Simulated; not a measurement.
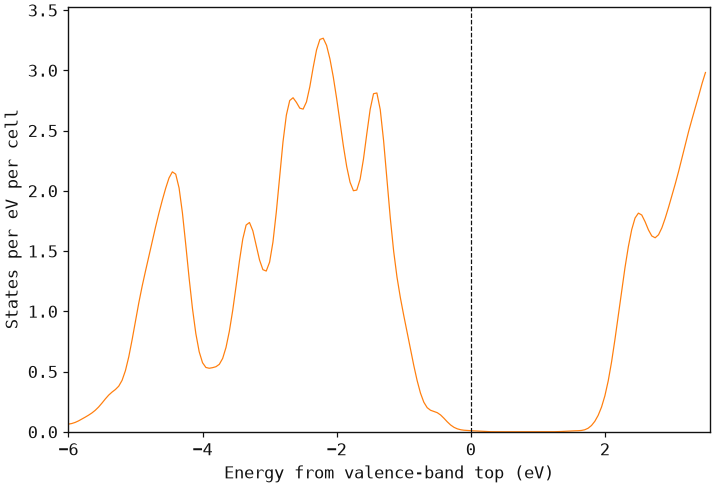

Density of states. Energies are counted from the top of the valence band. The curve is built from the levels of the k mesh with Gaussians 0.3 eV wide, which also blur the band edges.

The material is YHSe, space group P-6m2, 3 atoms in the cell; a = 3.84 Å, b = 3.84 Å, c = 3.92 Å, α = 90.00°, β = 90.00°, γ = 120.00°.

Computed with an electronic-structure code: DFT, PBE with spin-orbit coupling, plane waves, PAW, 12×12×6 k mesh, 420 eV cutoff.

> Is there a gap at the Fermi level, and how wide?

There is a gap; over the k points computed it is 1.55 eV (indirect; the smallest direct gap is 1.88 eV).

The run behind this (3 atoms in its input) took 35 s on 2 threads of Arm Neoverse N1, with a peak memory of 0.6 GiB. The host was shared, and the program was a development build.
